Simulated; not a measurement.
## Two runs on ZrOs

System: ZrOs (2 atoms in the cell).
Method of the first run: DFT PBEsol, scalar-relativistic, plane waves, PAW, no spin polarisation.

The structure derives from an entry of the Crystallography Open Database. Text and figures count atoms from 1; the logs count them from 0 in places.

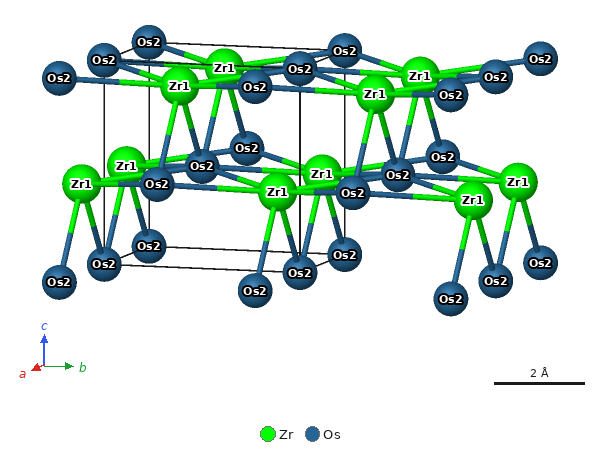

Figure 1. The input geometry (ball-and-stick view of the cell 2 times as large as that of the calculation, set on its symmetry axes, repeated 2 × 2 × 1, seen slightly off an axis; atoms are numbered from 1 in the order of the input). An atom can appear more than once, as a periodic image.

**The input, the first run**
```yaml
crystal:
  lattice:
    - [3.263, 0.0, 0.0]
    - [0.0, 3.263, 0.0]
    - [0.0, 0.0, 3.263]
  atoms:
    - { symbol: Zr, position: [0.4387067116, 0.4387067116, 0.5] }
    - { symbol: Os, position: [0.0, 0.0, 0.0] }
basis:
  ecutwfc: 420
kpoints:
  mp_grid: { grid: [14, 14, 14] }
hamiltonian:
  xc: pbesol
scf:
  occupations: { method: gaussian, width: 0.15 }
output:
  forces: true
  stress: true
  eigenvalues: true
```

Command:
```bash
dft run input.yaml --threads 1 --pin off --max-ram 2560MiB --backend cpu --events-out ev --progress --plain --runs-dir out
```

Hardware: 1 thread of Arm Neoverse V2, 24 GiB of memory available, shared host.

**Output, shortened to warnings, some set-up lines, iterations and results (the first run)**
```
Basis set: ecut = 420 eV, 691 PW (Γ), exchange–correlation on 48×48×48 points (8 copies of the dense FFT grid, shifted against one another)
Symmetry: 4 space group operations
k-points: 456 of 2744 (time reversal used)
Initial density: superposition of atomic densities (neutral atoms: chi_scale 0, normalization atom), corrected by the library's trained network
[...]
SCF iter   1: F=—  HF=-15380.443120 eV  |F-HF|=—  |Δ(HF+E_count)|=         —  Δρ=3.76e-3  dr2=2.66e-3  ethr=1.77e-3  ⟨swp⟩=4.0  Hψ=33004  notcnv=0
SCF iter   2: F=—  HF=-15380.443434 eV  |F-HF|=—  |Δ(HF+E_count)|=   3.14e-4  Δρ=2.19e-3  dr2=1.07e-3  ethr=9.49e-6  ⟨swp⟩=2.0  Hψ=14015  notcnv=0
SCF iter   3: F=—  HF=-15380.443193 eV  |F-HF|=—  |Δ(HF+E_count)|=   2.41e-4  Δρ=2.44e-4  dr2=3.39e-5  ethr=3.81e-6  ⟨swp⟩=2.0  Hψ=10924  notcnv=0
SCF iter   4: F=—  HF=-15380.443182 eV  |F-HF|=—  |Δ(HF+E_count)|=   1.04e-5  Δρ=1.03e-4  dr2=5.82e-6  ethr=1.21e-7  ⟨swp⟩=2.0  Hψ=13634  notcnv=0
SCF iter   5: F=—  HF=-15380.443181 eV  |F-HF|=—  |Δ(HF+E_count)|=   1.57e-6  Δρ=3.49e-5  dr2=5.56e-7  ethr=2.08e-8  ⟨swp⟩=2.1  Hψ=10954  notcnv=0
SCF iter   6: F=-15380.443180 eV  HF=-15380.443181 eV  |F-HF|=2.57e-8  |Δ(HF+E_count)|=   1.27e-7  Δρ=7.97e-6  dr2=3.48e-8  ethr=3.57e-10  ⟨swp⟩=4.0  Hψ=28232  notcnv=0
SCF 1 converged in 6 iterations: F = -15380.443180 eV  dr2 = 3.48e-8
SCF converged after 6 iterations
Free energy (F): -15380.443180 eV
Harris-Foulkes:  -15380.443181 eV  (|F-HF|=2.57e-8)
Internal energy: -15380.437188 eV  (E = F + TS)
E sigma→0 (E₀):  -15380.440184 eV
Entropy (-TS):   -0.005992 eV (-2.996 meV/atom)
Fermi energy:    19.860637 eV
--- Per-component energies (eV) ---
  E_band       = -186.401711
  E_kinetic    = 900.280818
  E_local      = -1572.689448  (includes V_loc(G=0)·N_el)
  E_nonlocal   = 82.291801
  E_hartree    = 586.809990
  E_xc         = -427.155127
  E_vxc        = -476.002748  (∫ρ·V_xc dr)
  E_paw        = -11780.112250  (= ΣΔE_a)
  E_vpaw       = -293.899756  (= ΣTr[D̂ρ^β])
  E_aug_tail   = -0.000049  (compensation charges beyond the density's cutoff)
  E_ewald      = -3170.276577
  E_core_change = 0.413653  (= ΣΔE_core)
  E_smearing   = -0.005992  (= −TS)
  E_closure    = -0.000000  (closes the sum)
  Σ components = -15380.443180   (vs F -15380.443180, Δ=0.00e0)
--- Forces (eV/Å), atoms counted from 1 ---
  atom   1  Zr     1.54425679     1.54425679     0.00000000
  atom   2  Os    -1.54439188    -1.54439188     0.00000000
  max |Σ_I F_I| component: 1.35e-4 eV/Å
--- Stress (GPa, compression-positive) ---
        1.931922       2.943120       0.000000
        2.943120       1.931922       0.000000
        0.000000       0.000000       3.415773
  P = ⅓ Tr σ = 2.4265 GPa (24.265 kbar)
```

The second run used a changed input.

**The two runs side by side**

| quantity | the first run | the second run |
| --- | --- | --- |
| outcome | converged | converged |
| free energy per atom (eV) | −7690.2216 | −7690.3542 |
| energy per atom, smearing taken to zero (eV) | −7690.2201 | −7690.3534 |
| gap on the mesh (eV) | 0.00 | 0.00 |
| pressure (GPa) | 2.43 | −2.54 |
| largest force (eV/Å) | 2.184 | 0.727 |
| SCF iterations | 6 | 6 |
| irreducible k-points | 456 | 288 |
| plane waves at Γ | 691 | 691 |
| wall time (shared host) | 17 s | 11 s |

What was changed in the input?

The change (lines with − go, lines with + come):
```diff
-    - { symbol: Zr, position: [0.4387067116, 0.4387067116, 0.5] }
+    - { symbol: Zr, position: [0.4693533558, 0.5, 0.5] }
```

With the same functional and potentials, the second run lies 132.6 meV per atom lower. The pressure goes from 2.43 to −2.54 GPa. The largest force goes from 2.184 to 0.727 eV/Å. The number of SCF iterations is the same. The irreducible k-points go from 456 to 288. On the same kind of shared host the second run took about 0.65 times as long.

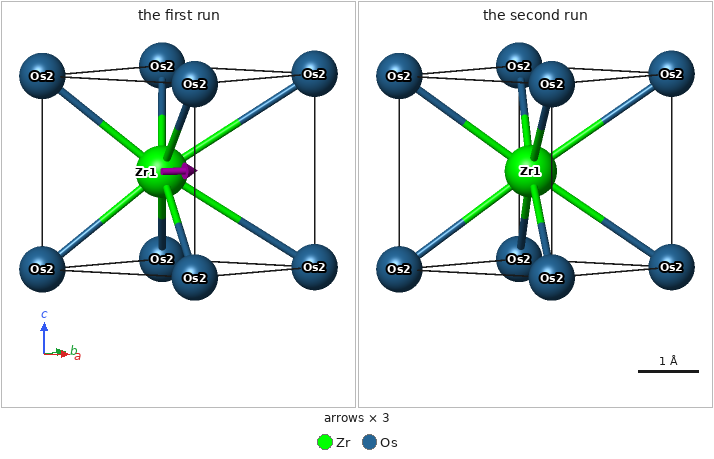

Figure 2. The two input geometries at one scale (ball-and-stick view of the cell of the calculation, seen at an oblique angle). The pink arrows on the first give the shifts of the atoms relative to the cell, magnified 3 times. The atom that moves furthest is Zr1 (0.22 Å). Os stays in place. The cell stays as it was. Among the contacts that change: Zr1–Os2 3.061 → 2.885 Å.

**Output, shortened to warnings, some set-up lines, iterations and results (the second run)**
```
Basis set: ecut = 420 eV, 691 PW (Γ), exchange–correlation on 48×48×48 points (8 copies of the dense FFT grid, shifted against one another)
Symmetry: 8 space group operations
k-points: 288 of 2744 (time reversal used)
Initial density: superposition of atomic densities (neutral atoms: chi_scale 0, normalization atom), corrected by the library's trained network
[...]
SCF iter   1: F=—  HF=-15380.707913 eV  |F-HF|=—  |Δ(HF+E_count)|=         —  Δρ=3.51e-3  dr2=2.01e-3  ethr=1.77e-3  ⟨swp⟩=4.1  Hψ=20731  notcnv=0
SCF iter   2: F=—  HF=-15380.708476 eV  |F-HF|=—  |Δ(HF+E_count)|=   5.64e-4  Δρ=2.07e-3  dr2=9.99e-4  ethr=7.16e-6  ⟨swp⟩=2.0  Hψ=8849  notcnv=0
SCF iter   3: F=—  HF=-15380.708375 eV  |F-HF|=—  |Δ(HF+E_count)|=   1.01e-4  Δρ=1.79e-4  dr2=8.57e-6  ethr=3.57e-6  ⟨swp⟩=2.0  Hψ=6024  notcnv=0
SCF iter   4: F=—  HF=-15380.708374 eV  |F-HF|=—  |Δ(HF+E_count)|=   1.86e-6  Δρ=7.63e-5  dr2=3.08e-6  ethr=3.06e-8  ⟨swp⟩=2.0  Hψ=8917  notcnv=0
SCF iter   5: F=-15380.708373 eV  HF=-15380.708373 eV  |F-HF|=2.67e-8  |Δ(HF+E_count)|=   9.27e-7  Δρ=1.50e-5  dr2=6.29e-8  ethr=1.10e-8  ⟨swp⟩=2.1  Hψ=7396  notcnv=0
SCF iter   6: F=-15380.708373 eV  HF=-15380.708373 eV  |F-HF|=2.60e-10  |Δ(HF+E_count)|=   4.18e-9  Δρ=4.40e-6  dr2=3.07e-9  ethr=2.25e-10  ⟨swp⟩=2.1  Hψ=17990  notcnv=0
SCF 1 converged in 6 iterations: F = -15380.708373 eV  dr2 = 3.07e-9
SCF converged after 6 iterations
Free energy (F): -15380.708373 eV
Harris-Foulkes:  -15380.708373 eV  (|F-HF|=2.60e-10)
Internal energy: -15380.705097 eV  (E = F + TS)
E sigma→0 (E₀):  -15380.706735 eV
Entropy (-TS):   -0.003276 eV (-1.638 meV/atom)
Fermi energy:    19.703895 eV
--- Per-component energies (eV) ---
  E_band       = -186.231339
  E_kinetic    = 898.597271
  E_local      = -1548.191504  (includes V_loc(G=0)·N_el)
  E_nonlocal   = 81.794785
  E_hartree    = 575.300563
  E_xc         = -426.769889
  E_vxc        = -475.491321  (∫ρ·V_xc dr)
  E_paw        = -11779.830249  (= ΣΔE_a)
  E_vpaw       = -293.541807  (= ΣTr[D̂ρ^β])
  E_aug_tail   = -0.000047  (compensation charges beyond the density's cutoff)
  E_ewald      = -3182.019679
  E_core_change = 0.413653  (= ΣΔE_core)
  E_smearing   = -0.003276  (= −TS)
  E_closure    = -0.000000  (closes the sum)
  Σ components = -15380.708373   (vs F -15380.708373, Δ=0.00e0)
--- Forces (eV/Å), atoms counted from 1 ---
  atom   1  Zr     0.72655723     0.00000000     0.00000000
  atom   2  Os    -0.72658605    -0.00000000     0.00000000
  max |Σ_I F_I| component: 2.88e-5 eV/Å
--- Stress (GPa, compression-positive) ---
       -2.764359       0.000000       0.000000
        0.000000      -2.427128       0.000000
        0.000000       0.000000      -2.427128
  P = ⅓ Tr σ = -2.5395 GPa (-25.395 kbar)
```

For both runs: Spin–orbit coupling is left out, which matters for Os.
